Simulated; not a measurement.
# Counting the atoms in a cell of TlSe

TlSe, tetragonal, space group P4/nmm (No. 129), with a = 5.137 Å and c = 3.957 Å. Cell and atoms were relaxed with PBEsol.

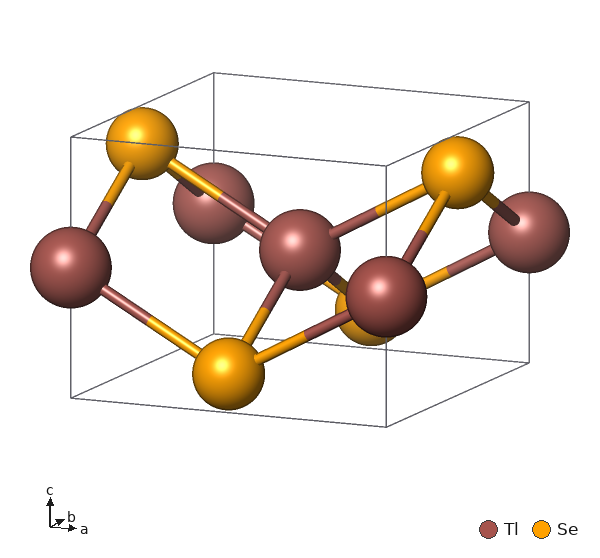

The picture shows more atoms than one cell owns: a corner is shared by eight cells, an edge by four and a face by two. That gives:

| element | place | drawn | share of each | atoms |
| --- | --- | --- | --- | --- |
| Tl | on an edge | 4 | 1/4 | 1 |
| Tl | inside | 1 | 1 | 1 |
| Se | on a face | 4 | 1/2 | 2 |

So the cell holds 2 Tl and 2 Se, which is two formula units of TlSe.

Its volume is 104.44 Å³ and the atoms in it weigh 566.70 u, so the density is 566.70 × 1.6605 / 104.44 = 9.01 g/cm³.

Whether TlSe takes this structure at room conditions isn't tested here.

Measured cost: 41 s on 4 threads of Arm Neoverse V1, shared host (cell relaxation, PBEsol, TlSe, 4 atoms, k-mesh 12×8×8, cutoff 420 eV).
